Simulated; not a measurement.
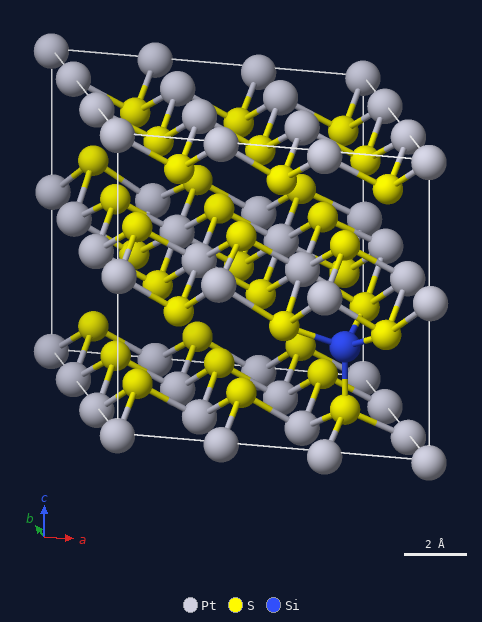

*The input geometry (ball-and-stick view of the cell of the calculation, seen slightly off an axis). An atom can appear more than once, as a periodic image.*

Run report: Pt₁₈SiS₃₆, single-point calculation (part 1 of 3)

- system: Pt₁₈SiS₃₆ (defect cell, 55 atoms in the cell)
- method: DFT PBE, scalar-relativistic, plane waves, PAW, spin-polarised

The structure derives from an entry of the Crystallography Open Database.

Input file
```yaml
crystal:
  lattice:
    - [10.6296, 0.0, 0.0]
    - [-5.3148, 9.205504, 0.0]
    - [0.0, 0.0, 10.0776]
  atoms:
    - { symbol: Pt, position: [-0.0002949871, 0.0004036093, -0.0082083887] }
    - { symbol: Pt, position: [0.0039467433, -0.0038320303, 0.5236334404] }
    - { symbol: Pt, position: [0.0048496874, 0.336364885, -0.0172683926] }
    - { symbol: Pt, position: [0.0024056971, 0.3353344297, 0.5112969374] }
    - { symbol: Pt, position: [-0.0002994126, 0.6671596246, -0.0081860056] }
    - { symbol: Pt, position: [0.0039061646, 0.6761811049, 0.523739236] }
    - { symbol: Pt, position: [0.3329520578, 0.0004073736, -0.0081985295] }
    - { symbol: Pt, position: [0.3239226425, -0.0037950206, 0.5237492577] }
    - { symbol: Pt, position: [0.3340892204, 0.3359333065, -0.0095345969] }
    - { symbol: Pt, position: [0.3324361139, 0.3331232872, 0.5119838368] }
    - { symbol: Pt, position: [0.3340570894, 0.6660555134, -0.0094629003] }
    - { symbol: Pt, position: [0.3323989322, 0.6677097485, 0.5118039944] }
    - { symbol: Pt, position: [0.6637488518, -0.0047368225, -0.0172572135] }
    - { symbol: Pt, position: [0.6647787862, -0.0022915189, 0.511299986] }
    - { symbol: Pt, position: [0.6637906895, 0.336323227, -0.0173739375] }
    - { symbol: Pt, position: [0.6647276526, 0.3353829896, 0.5113858179], spin: 0.2 }
    - { symbol: Pt, position: [0.6641756841, 0.6660227945, -0.0095189745] }
    - { symbol: Pt, position: [0.666991644, 0.6676769977, 0.5119734763] }
    - { symbol: S, position: [0.1115070612, 0.2240831767, 0.1122878199] }
    - { symbol: S, position: [0.1104900596, 0.2234301102, 0.6338806435] }
    - { symbol: S, position: [0.1115390371, 0.5553171994, 0.1123709426] }
    - { symbol: S, position: [0.1104146799, 0.5553678035, 0.6336791811] }
    - { symbol: S, position: [0.1107645571, 0.8893504421, 0.1167647264] }
    - { symbol: S, position: [0.110496558, 0.8896078518, 0.668183394] }
    - { symbol: S, position: [0.444886818, 0.2241322551, 0.1121995328] }
    - { symbol: S, position: [0.4447692084, 0.2234018931, 0.6339786505] }
    - { symbol: S, position: [0.4440995323, 0.5560113929, 0.1183505549] }
    - { symbol: S, position: [0.4439395151, 0.5561730431, 0.632391733] }
    - { symbol: S, position: [0.4447962679, 0.8885771219, 0.1123746951] }
    - { symbol: S, position: [0.4447381001, 0.8896921073, 0.6336999669] }
    - { symbol: S, position: [0.7774684401, 0.2226556443, 0.0867235398], spin: 0.2 }
    - { symbol: S, position: [0.7772941752, 0.2228336584, 0.6337339014] }
    - { symbol: S, position: [0.775973186, 0.5552195657, 0.1122173932] }
    - { symbol: S, position: [0.7767109892, 0.5553411151, 0.6339505003] }
    - { symbol: S, position: [0.7760309483, 0.8886094923, 0.1123067857] }
    - { symbol: S, position: [0.7766762693, 0.8896311869, 0.633861555] }
    - { symbol: S, position: [0.2188948729, 0.1059970558, 0.3958560393] }
    - { symbol: S, position: [0.2213569118, 0.110500243, 0.868785484] }
    - { symbol: S, position: [0.2233122491, 0.4458243793, 0.3875776936] }
    - { symbol: S, position: [0.2263847328, 0.4471515665, 0.8667186411] }
    - { symbol: S, position: [0.2188350607, 0.7812779312, 0.3957547768] }
    - { symbol: S, position: [0.221302657, 0.7788053062, 0.8688139911] }
    - { symbol: S, position: [0.5591982814, 0.1137220319, 0.3757019136], spin: 0.2 }
    - { symbol: S, position: [0.5503164171, 0.1090819789, 0.8623950328] }
    - { symbol: S, position: [0.5542477783, 0.445861775, 0.3878713866] }
    - { symbol: S, position: [0.553032723, 0.4470822224, 0.8665668115] }
    - { symbol: S, position: [0.5542763702, 0.7767888973, 0.3875745041] }
    - { symbol: S, position: [0.5529639408, 0.7737298202, 0.8667365491] }
    - { symbol: S, position: [0.8863152492, 0.1138035954, 0.3756267605] }
    - { symbol: S, position: [0.8910103774, 0.1091035138, 0.8625317264] }
    - { symbol: S, position: [0.88640098, 0.440934172, 0.3756514677], spin: 0.2 }
    - { symbol: S, position: [0.8910290947, 0.4497974786, 0.8624008705] }
    - { symbol: S, position: [0.8941187986, 0.7812148292, 0.3958458063] }
    - { symbol: S, position: [0.8896055325, 0.7787535984, 0.8688050712] }
    - { symbol: Si, position: [0.7772231382, 0.2228769795, 0.2958542964], spin: 0.2 }
magnetization:
  spin_polarized: true
basis:
  ecutwfc: 420
  fft_grid_basis: typed
kpoints:
  mp_grid: { grid: [3, 3, 1] }
hamiltonian:
  xc: pbe
  pseudopotentials: { kind: paw }
scf:
  occupations: { method: gaussian, width: 0.05 }
output:
  forces: true
  stress: false
  eigenvalues: true
  bader: true
  write_density: true
  volumetric_format: npy
  populations: true
```

Run on 8 threads of Arm Neoverse V1, 24 GiB of memory available, shared host.

Command:
```bash
dft run input.yaml --threads 8 --pin off --max-ram 16384MiB --backend cpu --events-out ev --progress --plain --runs-dir out
```

Output
```
Engine: dft, aarch64-unknown-linux-gnu
Pseudopotentials: kind: paw
Pseudopotential: Pt, paw, valence charge 18, recommended cutoff 420 eV (normal), Pt.paw
Pseudopotential: S, paw, valence charge 6, recommended cutoff 420 eV (normal), S.paw
Pseudopotential: Si, paw, valence charge 4, recommended cutoff 420 eV (normal), Si.paw
Functional definition: PBE
  parameter kappa = 0.804
  parameter beta = 0.06672455060314922
  exchange = pbe_x(kappa = kappa, mu = beta*pi^2/3)
  correlation = pbe_c(beta = beta)
Crystal: 55 atoms, lattice volume = 986.101 Å³
Basis set: ecut = 420 eV, 19263 PW (Γ), exchange–correlation on 144×144×144 points (8 copies of the dense FFT grid, shifted against one another)
Bands: 328, of which v1, the nominal top of the filled ones, is band 272 counted from 1 (271 counted from 0)
Symmetry: 1 space group operations
Space group: P1 (ITA 1), of the structure as read, at distance tolerance 1.0e-4 Å
Magnetic group: BNS 1.1 (UNI 1), of the structure as read, at distance tolerance 1.0e-4 Å
k-points: 5 of 9 (time reversal used)
Non-local potential: Pt, projectors of the file, l = 0: 3, l = 1: 2, l = 2: 2, l = 3: 1
Non-local potential: S, projectors of the file, l = 0: 2, l = 1: 2, l = 2: 2
Non-local potential: Si, projectors of the file, l = 0: 2, l = 1: 2, l = 2: 2
PAW form: soft (Blöchl's): semilocal exchange-correlation on the pseudo side does not see the compensation charge
PAW one-centre angular grid: Pt, 590 points (default); XC on 64 Gauss nodes
PAW one-centre angular grid: S, 110 points (default); XC on 64 Gauss nodes
PAW one-centre angular grid: Si, 110 points (default); XC on 64 Gauss nodes
Initial density: superposition of atomic densities (chi_scale 0.1, normalization cell, long waves kept (reshape's long-wave potential 0.14 eV rms))
Starting moments: Σ|m| = 1 μB on 5 of 55 sites
Initial wavefunctions: pseudopotential atomic-orbital guess
Functional: x = pbe(κ = 0.804, μ = 0.2195149727645171), c = pbe(β = 0.06672455060314922)
SCF iter   1: F=—  HF=-258558.193669 eV  |F-HF|=—  |Δ(HF+E_count)|=         —  Δρ=5.07e-2 (↑5.06e-2 ↓5.07e-2)  dr2=1.21e2  dr2_m=3.34e-2  M=0.198 μB ∫|m|=0.226 μB  β_m=0.30  ethr=3.10e-3  ⟨swp⟩=6.0  Hψ=12592  notcnv=0  defer=33
Mixer restart at iter 1: flushing history
preconditioner: auto → Kerker (q_TF=auto, 2.471 Å⁻¹)  [metal: Δε(μ)=0.033 eV  Ē_g=8.722 eV  σ=0.050 eV  W_gap=0.34  n_scr=252 (ndim 8)  ℏωp=23.6 eV  f_vac=0.005  D(μ)=20.30/eV (n_scr^D=132)]
spin=Collinear: Kerker preconditioning applied to the charge; magnetization (m = ρ↑ − ρ↓) channel mixes plain (no charge-response kernel on spin).
SCF iter   2: F=—  HF=-258542.362552 eV  |F-HF|=—  |Δ(HF+E_count)|=    1.58e1  Δρ=2.66e-2 (↑2.65e-2 ↓2.66e-2)  dr2=2.55e1  dr2_m=1.80e-2  M=0.153 μB ∫|m|=0.177 μB  β_m=0.42  ethr=3.10e-3  ⟨swp⟩=2.8  Hψ=5414  notcnv=0  defer=488
SCF iter   3: F=—  HF=-258539.810581 eV  |F-HF|=—  |Δ(HF+E_count)|=    2.55e0  Δρ=8.83e-3 (↑8.75e-3 ↓8.83e-3)  dr2=1.97e0  dr2_m=3.61e-3  M=0.080 μB ∫|m|=0.102 μB  β_m=0.71  ethr=3.10e-3  ⟨swp⟩=2.0  Hψ=4822  notcnv=0  defer=488
SCF iter   4: F=—  HF=-258540.070907 eV  |F-HF|=—  |Δ(HF+E_count)|=   2.60e-1  Δρ=2.04e-3 (↑2.02e-3 ↓2.04e-3)  dr2=4.12e-1  dr2_m=2.70e-5  M=0.033 μB ∫|m|=0.041 μB  β_m=0.68  ethr=3.62e-4  ⟨swp⟩=2.8  Hψ=3885  notcnv=0  defer=474
SCF iter   5: F=—  HF=-258540.040937 eV  |F-HF|=—  |Δ(HF+E_count)|=   3.00e-2  Δρ=9.53e-4 (↑9.53e-4 ↓9.46e-4)  dr2=1.13e-1  dr2_m=1.07e-5  M=0.022 μB ∫|m|=0.029 μB  β_m=0.70  ethr=7.58e-5  ⟨swp⟩=2.0  Hψ=5454  notcnv=0  defer=474
SCF iter   6: F=—  HF=-258540.042341 eV  |F-HF|=—  |Δ(HF+E_count)|=   1.40e-3  Δρ=3.97e-4 (↑3.94e-4 ↓3.97e-4)  dr2=2.57e-2  dr2_m=4.64e-6  M=0.016 μB ∫|m|=0.020 μB  β_m=0.77  ethr=2.08e-5  ⟨swp⟩=1.9  Hψ=3289  notcnv=0  defer=474
SCF iter   7: F=—  HF=-258540.045081 eV  |F-HF|=—  |Δ(HF+E_count)|=   2.74e-3  Δρ=1.99e-4 (↑1.99e-4 ↓1.96e-4)  dr2=5.60e-3  dr2_m=1.57e-6  M=0.010 μB ∫|m|=0.012 μB  β_m=0.82  ethr=4.73e-6  ⟨swp⟩=1.3  Hψ=3283  notcnv=0  defer=474
SCF iter   8: F=—  HF=-258540.044963 eV  |F-HF|=—  |Δ(HF+E_count)|=   1.18e-4  Δρ=1.07e-4 (↑1.02e-4 ↓1.07e-4)  dr2=1.75e-3  dr2_m=5.21e-7  M=0.006 μB ∫|m|=0.007 μB  β_m=0.81  ethr=1.03e-6  ⟨swp⟩=2.0  Hψ=3984  notcnv=0  defer=474
SCF iter   9: F=—  HF=-258540.044878 eV  |F-HF|=—  |Δ(HF+E_count)|=   8.53e-5  Δρ=4.93e-5 (↑4.93e-5 ↓4.59e-5)  dr2=3.49e-4  dr2_m=1.37e-7  M=0.003 μB ∫|m|=0.004 μB  β_m=0.87  ethr=3.21e-7  ⟨swp⟩=2.5  Hψ=4694  notcnv=0  defer=474
SCF iter  10: F=—  HF=-258540.044901 eV  |F-HF|=—  |Δ(HF+E_count)|=   2.30e-5  Δρ=2.69e-5 (↑2.58e-5 ↓2.69e-5)  dr2=1.36e-4  dr2_m=3.43e-8  M=0.001 μB ∫|m|=0.002 μB  β_m=0.94  ethr=6.42e-8  ⟨swp⟩=2.1  Hψ=3684  notcnv=0  defer=474
SCF iter  11: F=—  HF=-258540.044896 eV  |F-HF|=—  |Δ(HF+E_count)|=   5.30e-6  Δρ=1.58e-5 (↑1.58e-5 ↓1.57e-5)  dr2=2.04e-5  dr2_m=2.12e-9  M=0.000 μB ∫|m|=0.000 μB  β_m=0.91  ethr=2.51e-8  ⟨swp⟩=2.4  Hψ=4488  notcnv=0  defer=474
SCF iter  12: F=—  HF=-258540.044899 eV  |F-HF|=—  |Δ(HF+E_count)|=   2.73e-6  Δρ=8.09e-6 (↑8.09e-6 ↓8.08e-6)  dr2=5.78e-6  dr2_m=1.13e-10  M=0.000 μB ∫|m|=0.000 μB  β_m=0.89  ethr=3.75e-9  ⟨swp⟩=2.0  Hψ=5822  notcnv=0  defer=474
SCF iter  13: F=—  HF=-258540.044900 eV  |F-HF|=—  |Δ(HF+E_count)|=   1.35e-6  Δρ=3.89e-6 (↑3.89e-6 ↓3.88e-6)  dr2=1.31e-6  dr2_m=1.24e-11  M=-0.000 μB ∫|m|=0.000 μB  β_m=0.94  ethr=1.06e-9  ⟨swp⟩=2.0  Hψ=4068  notcnv=0  defer=474
SCF iter  14: F=—  HF=-258540.044900 eV  |F-HF|=—  |Δ(HF+E_count)|=   3.13e-7  Δρ=3.35e-6 (↑3.35e-6 ↓3.35e-6)  dr2=8.73e-7  dr2_m=2.83e-12  M=-0.000 μB ∫|m|=0.000 μB  β_m=0.77  ethr=2.40e-10  ⟨swp⟩=2.0  Hψ=5372  notcnv=0  defer=474
SCF iter  15: F=—  HF=-258540.044900 eV  |F-HF|=—  |Δ(HF+E_count)|=   4.95e-8  Δρ=1.49e-6 (↑1.49e-6 ↓1.49e-6)  dr2=2.02e-7  dr2_m=3.96e-12  M=-0.000 μB ∫|m|=0.000 μB  β_m=0.70  ethr=1.61e-10  ⟨swp⟩=2.0  Hψ=5372  notcnv=0  defer=474
SCF iter  16: F=-258540.044900 eV  HF=-258540.044900 eV  |F-HF|=3.14e-8  |Δ(HF+E_count)|=   1.32e-8  Δρ=6.67e-7 (↑6.60e-7 ↓6.67e-7)  dr2=4.84e-8  dr2_m=3.46e-12  M=-0.000 μB ∫|m|=0.000 μB  ethr=1.84e-11  ⟨swp⟩=11.4  Hψ=14870  notcnv=0
SCF 1 converged in 16 iterations: F = -258540.044900 eV  dr2 = 4.84e-8
  greatest PAW one-centre occupation: 1.000 electrons in one spin orbital (limit 2), on the Pt atom at site 17 (counted from 0), in its partial waves of l = 0
```

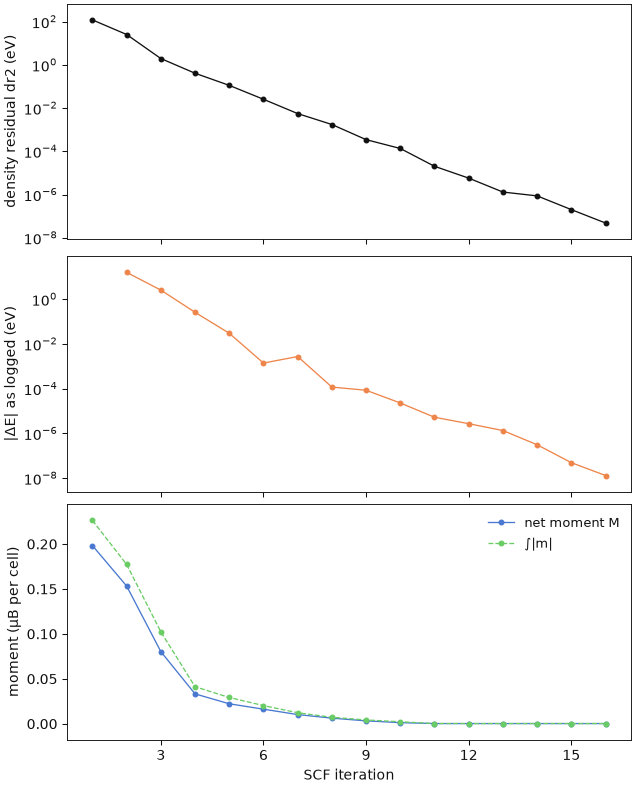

*Convergence of the self-consistent field: density residual dr2, size of the energy change and magnetic moment against the SCF iteration.*

The residual falls at every step. The net moment goes from 0.2 to 0.0 μB per cell, and ∫|m| falls to zero.

```
WARN: the starting moments were not kept: the SCF closed with an absolute magnetisation of 1.7e-5 μB, where they sum to 1 μB in size (5 sites). That is at most 0.1 of that sum. Measured as dr2_m measures the in/out step, that magnetisation stands 1.2e-11 eV from none, at or under the dr2_threshold of 1.0e-7 eV: it is no larger than a step whose dr2_m would equal this threshold. The system may hold no moment; this SCF shows only that its start led to no more than that. To try another start: raise the starting moments (crystal.atoms[].spin, magnetization.per_species, magnetization.initial_magnetization, or on a non-collinear deck that types none of these the spinor_matrix: blocks that start its atoms; where the total moment is fixed, keep their sum and leave initial_magnetization as it is; typed ones take the place of any that the run laid by itself, positive ones on a crystal's lanthanoids without a Hubbard term where scf.initial_density.shell_occupations: [] is typed) or, if the notice of its spin-set hold's release reads "site moments contracting" or "site moments show no strong build", lengthen the hold (scf.mixing.spin_hold: { on: { confirm: 4 } }). Each may lead to a state that holds a moment. A second SCF, from the converged charge density, with the starting moments and any scf.initial_density.shell_occupations laid on it anew, would have followed, and was not run: the deck does not ask for one (magnetization.retry_lost_moments is false, the default). To let it run, set magnetization.retry_lost_moments: true and run the deck again, where that key's refused combinations let it; where memory then withholds it, that run's warning says so.
SCF converged after 16 iterations
Magnetization: -0.0000 μB (272.0000 up, 272.0000 down)
Absolute magnetization: 0.0000 μB (∫|ρ↑−ρ↓|, with the PAW one-centre terms)
Spin contamination: 0.0000 ħ² per cell (⟨S²⟩ above its minimum at these occupations)
```

The run behind this (55 atoms in its input) needed 5.1 min of wall time on 8 threads of Arm Neoverse V1. The machine was shared, and the program was a development build.
